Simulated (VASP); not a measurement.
**SnS2: GW quasiparticle gap**

Wanted: how far GW moves the Kohn-Sham levels of SnS2. The cell is of the CdI2 type, one of the forms listed for this formula. The start joins lattice constants measured in a paper with the fractional positions of a database entry.

Calculated with VASP 6.6.1; PBE; plane waves and PAW (Sn_d_GW, S_GW), in the first sound run; inputs show where later runs differ.

## 1. The structure

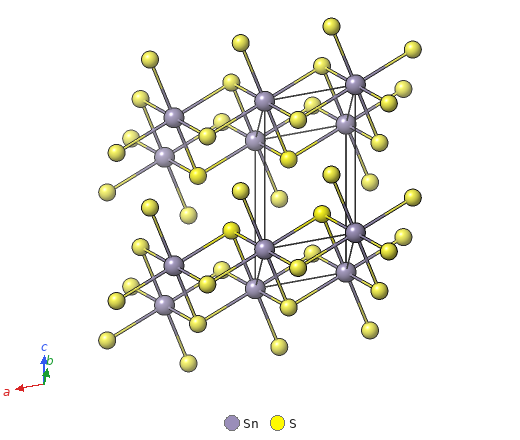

Start, viewed from a free direction; tin purple, sulfur yellow. 2×1×1 cells are drawn. Some periodic images of atoms are drawn too.

## 2. Ground state

The orbitals come from a self-consistent PBE run with a tight EDIFF and a narrow smearing. KPOINTS_OPT adds the bands along a path, which shows whether the mesh holds the band edges.

Contents of INCAR:

```
SYSTEM = SnS2
PREC = Accurate
ENCUT = 300
EDIFF = 1E-08
NELM = 100
ISMEAR = 0
SIGMA = 0.01
LREAL = .FALSE.
ALGO = Normal
GGA = PE
NBANDS = 19
LORBIT = 11
LWAVE = .TRUE.
LCHARG = .FALSE.
KPAR = 8
```

Contents of POSCAR:

```
SnS2
1.0
    3.6456000000      0.0000000000      0.0000000000
   -1.8228000000      3.1571820000      0.0000000000
    0.0000000000      0.0000000000      5.8934000000
Sn S
1 2
Direct
    0.0000000000      0.0000000000      0.0000000000
    0.3333333300      0.6666666700      0.2521773073
    0.6666666700      0.3333333300      0.7478226927
```

Contents of KPOINTS:

```
Automatic mesh
0
Gamma
6 6 4
0 0 0
```

Contents of KPOINTS_OPT:

```
Line mode
12
Line-mode
Reciprocal
  0.00000000   0.00000000   0.00000000 GAMMA
  0.50000000   0.00000000   0.00000000 M

  0.50000000   0.00000000   0.00000000 M
  0.33333333   0.33333333   0.00000000 K

  0.33333333   0.33333333   0.00000000 K
  0.00000000   0.00000000   0.00000000 GAMMA

  0.00000000   0.00000000   0.00000000 GAMMA
  0.00000000   0.00000000   0.50000000 A

  0.00000000   0.00000000   0.50000000 A
  0.50000000   0.00000000   0.50000000 L

  0.50000000   0.00000000   0.50000000 L
  0.33333333   0.33333333   0.50000000 H

  0.33333333   0.33333333   0.50000000 H
  0.00000000   0.00000000   0.50000000 A

  0.50000000   0.00000000   0.50000000 L
  0.50000000   0.00000000   0.00000000 M

  0.33333333   0.33333333   0.00000000 K
  0.33333333   0.33333333   0.50000000 H
```

PAW data sets: Sn_d_GW and S_GW (PBE family, release 64).

Started as:

```bash
mpirun -np 8 vasp_std
```

Output:

```text
[banner, memory and clock lines left out]
running    8 mpi-ranks, on    1 nodes
 distrk:  each k-point on    1 cores,    8 groups
 distr:  one band on    1 cores,    1 groups

 POSCAR found type information on POSCAR SnS
 POSCAR found :  2 types and       3 ions
|                                                                             |
|           W    W    AA    RRRRR   N    N  II  N    N   GGGG   !!!           |
|           W    W   A  A   R    R  NN   N  II  NN   N  G    G  !!!           |
|           W    W  A    A  R    R  N N  N  II  N N  N  G       !!!           |
|           W WW W  AAAAAA  RRRRR   N  N N  II  N  N N  G  GGG   !            |
|           WW  WW  A    A  R   R   N   NN  II  N   NN  G    G                |
|           W    W  A    A  R    R  N    N  II  N    N   GGGG   !!!           |
|                                                                             |
|     For optimal performance we recommend to set                             |
|       NCORE = 2 up to number-of-cores-per-socket                            |
|     NCORE specifies how many cores store one orbital (NPAR=cpu/NCORE).      |
|     This setting can greatly improve the performance of VASP for DFT.       |
|     The default, NCORE=1 might be grossly inefficient on modern             |
|     multi-core architectures or massively parallel machines. Do your        |
|     Unfortunately you need to use the default for GW and RPA                |
|     calculations (for HF NCORE is supported but not extensively tested      |
|     yet).                                                                   |
|                                                                             |

 LDA part: xc-table for (Slater+PW92), standard interpolation
 POSCAR, INCAR and KPOINTS ok, starting setup
 FFT: planning ... GRIDC
 FFT: planning ... GRID_SOFT
 FFT: planning ... GRID
 WAVECAR not read
 entering main loop
       N       E                     dE             d eps       ncg     rms          rms(c)
DAV:   1     0.136849992695E+03    0.13685E+03   -0.87359E+03  1312   0.369E+03
DAV:   2    -0.186564317163E+01   -0.13872E+03   -0.13451E+03  1514   0.643E+02
DAV:   3    -0.133212755858E+02   -0.11456E+02   -0.11401E+02  1460   0.101E+02
DAV:   4    -0.136163125051E+02   -0.29504E+00   -0.29463E+00  1652   0.131E+01
DAV:   5    -0.136316898593E+02   -0.15377E-01   -0.15375E-01  1412   0.273E+00    0.871E+00
DAV:   6    -0.131406031900E+02    0.49109E+00   -0.10414E+00  1552   0.306E+01    0.541E+00
DAV:   7    -0.131055719599E+02    0.35031E-01   -0.26118E-01  1320   0.612E+00    0.215E+00
DAV:   8    -0.131059407382E+02   -0.36878E-03   -0.29436E-02  1242   0.436E+00    0.146E-01
DAV:   9    -0.131054560647E+02    0.48467E-03   -0.51300E-03  1322   0.168E+00    0.816E-02
DAV:  10    -0.131055886725E+02   -0.13261E-03   -0.88741E-04  1556   0.242E-01    0.318E-02
DAV:  11    -0.131055836661E+02    0.50064E-05   -0.70604E-05  1420   0.818E-02    0.114E-02
DAV:  12    -0.131055923382E+02   -0.86721E-05   -0.13230E-05  1074   0.420E-02    0.354E-03
DAV:  13    -0.131055922702E+02    0.67962E-07   -0.19456E-06  1488   0.240E-02    0.172E-03
DAV:  14    -0.131055922984E+02   -0.28182E-07   -0.35386E-07  1070   0.489E-03    0.529E-04
DAV:  15    -0.131055922504E+02    0.47947E-07   -0.44111E-08  1360   0.364E-03    0.132E-04
DAV:  16    -0.131055922458E+02    0.46280E-08   -0.30612E-09   729   0.563E-04
   1 F= -.13105592E+02 E0= -.13105592E+02  d E =-.154829E-43
 Start KPOINTS_OPT (optional k-point list driver)
k-point batch [1-24\108]
       N       E                     dE             ncg
DAV:   1    -0.838405526984E+03   -0.13345E+05     1300
DAV:   2    -0.428073923439E+04   -0.34423E+04     1552
DAV:   3    -0.455122373793E+04   -0.27048E+03     1472
DAV:   4    -0.455797178735E+04   -0.67480E+01     1581
DAV:   5    -0.455839594877E+04   -0.42416E+00     1418
DAV:   6    -0.455841851508E+04   -0.22566E-01     1634
DAV:   7    -0.455841881846E+04   -0.30338E-03     1302
DAV:   8    -0.455841882803E+04   -0.95637E-05     1626
DAV:   9    -0.455841882832E+04   -0.29480E-06     1303
DAV:  10    -0.455841882833E+04   -0.56116E-08     1082
[...]
k-point batch [97-108\108]
       N       E                     dE             ncg
DAV:   1     0.760022385116E+04   -0.95124E+04      647
DAV:   2     0.591084355401E+04   -0.16894E+04      776
DAV:   3     0.577780228064E+04   -0.13304E+03      738
DAV:   4     0.577465021662E+04   -0.31521E+01      816
DAV:   5     0.577447744957E+04   -0.17277E+00      696
DAV:   6     0.577447274863E+04   -0.47009E-02      821
DAV:   7     0.577447267936E+04   -0.69263E-04      666
DAV:   8     0.577447267702E+04   -0.23374E-05      799
DAV:   9     0.577447267694E+04   -0.87462E-07      645
DAV:  10     0.577447267694E+04   -0.14679E-08      550
 writing wavefunctions
```

Wall time 16 s (8 MPI ranks of Intel Xeon Platinum 8375C at 2.90GHz (Ice Lake), shared host); peak memory 1.4 GiB; 2 min of CPU time.

Lines that name or quote the potential files are left out of all logs, and their timing lines are given in words.

Parts of OUTCAR (step 2):

```text
ion  position               nearest neighbor table
   1  0.000  0.000  0.000-   2 2.58   3 2.58   3 2.58   2 2.58   3 2.58   2 2.58
   2  0.333  0.667  0.252-   1 2.58   1 2.58   1 2.58
   3  0.667  0.333  0.748-   1 2.58   1 2.58   1 2.58

  LATTYP: Found a hexagonal cell.
 ALAT       =     3.6456000000
 C/A-ratio  =     1.6165788896

 Subroutine GETGRP returns: Found 12 space group operations
 (whereof 12 operations were pure point group operations)

The static configuration has the point symmetry D_3d.

 Found     24 irreducible k-points:

   k-points           NKPTS =     24   k-points in BZ     NKDIM =     24   number of bands    NBANDS=     19

   dimension x,y,z NGX =    24 NGY =   24 NGZ =   36
   dimension x,y,z NGXF=    48 NGYF=   48 NGZF=   72

   ENCUT  =  300.0 eV  22.05 Ry    4.70 a.u.   5.15  5.15  8.32*2*pi/ulx,y,z

   NELECT =      26.0000    total number of electrons

 k-points in reciprocal lattice and weights: Automatic mesh
   0.00000000  0.00000000  0.00000000       0.007
   0.16666667  0.00000000  0.00000000       0.042
   0.33333333 -0.00000000  0.00000000       0.042
   0.50000000 -0.00000000  0.00000000       0.021
   0.16666667  0.16666667  0.00000000       0.042
   0.33333333  0.16666667  0.00000000       0.083
   0.33333333  0.33333333  0.00000000       0.014
   0.00000000  0.00000000  0.25000000       0.014
   0.16666667  0.00000000  0.25000000       0.042
[...]
0.33333333  0.16666667  0.50000000       0.083
   0.33333333  0.33333333  0.50000000       0.014

 average (electrostatic) potential at core
       1 -76.4216       2 -89.9904       3 -89.9904

 E-fermi :   3.8591

 k-point     1 :       0.0000    0.0000    0.0000
  band No.  band energies     occupation
    ...
      9       3.1809      2.00000
     10       3.1809      2.00000
     11       3.4450      2.00000
     12       3.4450      2.00000
     13       3.7639      2.00000
     14       5.6855      0.00000
     15       7.4713      0.00000
     16       9.2314      0.00000
     17       9.2314      0.00000
     18      12.6642      0.00000
    ...

 k-point     2 :       0.1667    0.0000    0.0000
  band No.  band energies     occupation
    ...
      9       1.3114      2.00000
     10       2.4051      2.00000
     11       2.4242      2.00000
     12       3.6744      2.00000
     13       3.7318      2.00000
     14       6.6323      0.00000
     15       8.2646      0.00000
     16       9.2609      0.00000
     17       9.6863      0.00000
     18      11.6645      0.00000
    ...

 k-point     3 :       0.3333   -0.0000    0.0000
  band No.  band energies     occupation
    ...
      9      -0.1476      2.00000
     10       1.0755      2.00000
     11       1.6071      2.00000
     12       3.2933      2.00000
     13       3.5847      2.00000
     14       5.8946      0.00000
     15       8.4499      0.00000
     16       9.9313      0.00000
     17      10.0767      0.00000
     18      10.9054      0.00000
    ...

  Total        1.1749667      1.1749665      0.7008688      0.0000000      0.0000000      0.0000000
  in kB       27.7524654     27.7524617     16.5543738      0.0000000      0.0000000      0.0000000
  external PRESSURE =      24.0197670 kB  Pullay stress =       0.0000000 kB

  energy-cutoff  :      300.00
  volume of cell :       67.83
      direct lattice vectors                 reciprocal lattice vectors
     3.645600000  0.000000000  0.000000000     0.274303270  0.158369077  0.000000000
    -1.822800000  3.157182000  0.000000000     0.000000000  0.316738154  0.000000000
     0.000000000  0.000000000  5.893400000     0.000000000  0.000000000  0.169681338

 POSITION                                       TOTAL-FORCE (eV/Angst)
 -----------------------------------------------------------------------------------
      0.00000      0.00000      0.00000        -0.000000      0.000000     -0.000000
     -0.00000      2.10479      1.48618         0.000000      0.000000      0.010138
      1.82280      1.05239      4.40722         0.000000     -0.000000     -0.010138
 -----------------------------------------------------------------------------------
    total drift:                               -0.000000     -0.000000      0.000000

  FREE ENERGIE OF THE ION-ELECTRON SYSTEM (eV)
  ---------------------------------------------------
  free  energy   TOTEN  =       -13.1055922458 eV

  energy  without entropy=      -13.1055922458  energy(sigma->0) =      -13.10559225

 total charge
# of ion       s       p       d       f       tot
--------------------------------------------------
    1        0.978   0.972  10.231   0.051  12.233
    2        1.366   2.309   0.030   0.000   3.705
    3        1.366   2.309   0.030   0.000   3.705
--------------------------------------------------
tot          3.710   5.591  10.292   0.051  19.644

[... 3 further parts left out ...]
```

This step gave:

| Property | Result |
| --- | --- |
| free energy (TOTEN) | -13.11 eV |
| Fermi energy | 3.859 eV |
| pressure | 2.402 GPa |
| least gap on mesh and path | 1.378 eV |
| least direct gap on mesh and path | 1.888 eV |

The highest empty bands on the path are converged less tightly, to about 0.1 eV. The electronic bands at the labelled points (eV, zero at the valence-band top; v1 is the highest filled band, c1 the lowest empty one):

```tsv
point	v4	v3	v2	v1	c1	c2	c3	c4
Γ	-0.61	-0.34	-0.34	-0.03	1.90	3.68	5.44	5.44
M	-2.77	-2.50	-1.08	-0.29	1.71	4.44	5.90	6.04
K	-3.53	-3.20	-1.45	-1.45	1.94	6.84	6.84	7.69
Γ	-0.61	-0.34	-0.34	-0.03	1.90	3.68	5.44	5.44
A	-0.70	-0.70	-0.20	-0.20	3.09	3.75	5.18	5.18
L	-2.33	-1.82	-0.75	-0.65	1.44	4.64	5.47	6.36
H	-4.06	-3.58	-0.36	-0.36	2.97	5.26	5.26	7.00
A	-0.70	-0.70	-0.20	-0.20	3.09	3.75	5.18	5.18
jump to L	-2.33	-1.82	-0.75	-0.65	1.44	4.64	5.47	6.36
M	-2.77	-2.50	-1.08	-0.29	1.71	4.44	5.90	6.04
jump to K	-3.53	-3.20	-1.45	-1.45	1.94	6.84	6.84	7.69
H	-4.06	-3.58	-0.36	-0.36	2.97	5.26	5.26	7.00
```

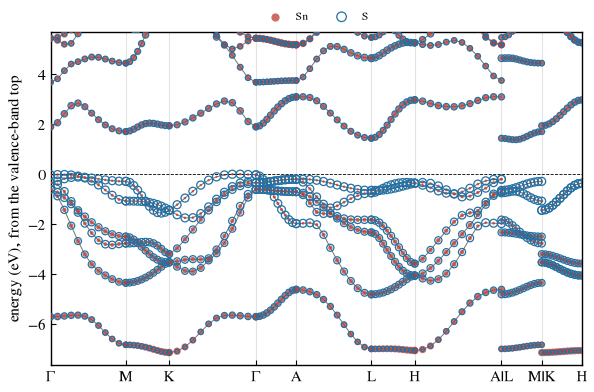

Electronic bands along the path; dots are coloured as in the legend, and their area grows with the weight.

The cell has a gap of 1.38 eV on mesh and path and a pressure of +2.4 GPa, which holds the misfit of the given cell and coordinates with this functional, and any error of cutoff, mesh and data sets. Spin-orbit coupling is left out, which can shift or reorder these edges.

## 3. Empty bands, functional PBE

ALGO = Exact makes the empty bands from the converged ground state in one step. LOPTICS writes the k-derivatives of the orbitals (WAVEDER), which give the long-wavelength limit of the screening.

Contents of INCAR:

```
SYSTEM = SnS2
PREC = Accurate
ENCUT = 300
ISMEAR = 0
SIGMA = 0.01
LREAL = .FALSE.
GGA = PE
NBANDS = 440
ALGO = Exact
NELM = 1
LWAVE = .TRUE.
LCHARG = .FALSE.
LOPTICS = .TRUE.
NEDOS = 1000
CSHIFT = 0.1
```

POSCAR is that of step 2.

KPOINTS is that of step 2.

Started as:

```bash
mpirun -np 8 vasp_std
```

Output:

```text
[banner, memory and clock lines left out]
running    8 mpi-ranks, on    1 nodes
 distrk:  each k-point on    8 cores,    1 groups
 distr:  one band on    1 cores,    8 groups

 POSCAR found type information on POSCAR SnS
 POSCAR found :  2 types and       3 ions
 [... a notice as in an earlier step ...]

 LDA part: xc-table for (Slater+PW92), standard interpolation
 found WAVECAR, reading the header
  number of bands has changed, file:    19 present:   440
  trying to continue reading WAVECAR, but it might fail
 POSCAR, INCAR and KPOINTS ok, starting setup
 FFT: planning ... GRIDC
 FFT: planning ... GRID_SOFT
 FFT: planning ... GRID
 reading WAVECAR
 random initialization beyond band           19
 the WAVECAR file was read successfully
 initial charge from wavefunction
 entering main loop
       N       E                     dE             d eps       ncg     rms          rms(c)
DIA:   1    -0.131055922580E+02   -0.13106E+02    0.00000E+00     0   0.000E+00
   1 F= -.13105592E+02 E0= -.13105592E+02  d E =-.195845E-27
 writing wavefunctions
 optical routines
 imaginary and real dielectric function
 recalculating local potential from charge density
 direction            1
 direction            2
 direction            3
```

The job ended after 14 s (8 MPI ranks; peak memory 1.4 GiB; 1.8 min of CPU time).

Parts of OUTCAR (step 3):

```text
The static configuration has the point symmetry D_3d.

 Found     24 irreducible k-points:

   k-points           NKPTS =     24   k-points in BZ     NKDIM =     24   number of bands    NBANDS=    440

   NELECT =      26.0000    total number of electrons

 E-fermi :   3.8371

 k-point     1 :       0.0000    0.0000    0.0000
  band No.  band energies     occupation
    ...
      9       3.1809      2.00000
     10       3.1809      2.00000
     11       3.4450      2.00000
     12       3.4450      2.00000
     13       3.7639      2.00000
     14       5.6855      0.00000
     15       7.4713      0.00000
     16       9.2314      0.00000
     17       9.2314      0.00000
     18      12.6641      0.00000
    ...

  Total        1.1749857      1.1749855      0.7009325     -0.0000000      0.0000000      0.0000000
  in kB       27.7529146     27.7529109     16.5558792     -0.0000000      0.0000000      0.0000000
  external PRESSURE =      24.0205683 kB  Pullay stress =       0.0000000 kB

 POSITION                                       TOTAL-FORCE (eV/Angst)
 -----------------------------------------------------------------------------------
      0.00000      0.00000      0.00000        -0.000000      0.000000      0.000000
     -0.00000      2.10479      1.48618         0.000000      0.000000      0.010103
      1.82280      1.05239      4.40722        -0.000000      0.000000     -0.010103
 -----------------------------------------------------------------------------------
    total drift:                               -0.000000     -0.000000      0.000000

  FREE ENERGIE OF THE ION-ELECTRON SYSTEM (eV)
  ---------------------------------------------------
  free  energy   TOTEN  =       -13.1055922580 eV

  energy  without entropy=      -13.1055922580  energy(sigma->0) =      -13.10559226

 plasma frequency squared (from intraband transitions) (eV^2)
  --------------------------------------------------------------------------------------
       0.000       0.000       0.000
       0.000       0.000      -0.000
       0.000       0.000       0.000

[... 12 parts as in an earlier step ...]

[... 1 further part left out ...]
```

WAVECAR now holds 440 bands for 26 electrons. Its independent-particle dielectric tensor has xx, yy, zz = 9.7, 9.7, 8.7 on this mesh, which isn't tested for convergence in mesh or bands and lacks local fields.

[end of part 1 of 3]

[Lines on the potential files, build, host, timing and source positions are cut from VASP's logs without a mark.]

[Logs are printed without paths, hosts, clocks, repeated set-up lines and the standing remarks that a program may print on its own settings, such as how far it seeks lower states.]

[Hosts, paths, dates, database ids (printed as entryN), source tags and the programs' standing remarks are cut or masked in the printed files.]

[Pressures printed for these runs are not shown converged in the cutoff: they can be off by several GPa and have the wrong sign.]

[In band tables of VASP the shares of atoms and orbitals are scaled to a sum of 1 inside the atoms' spheres.]
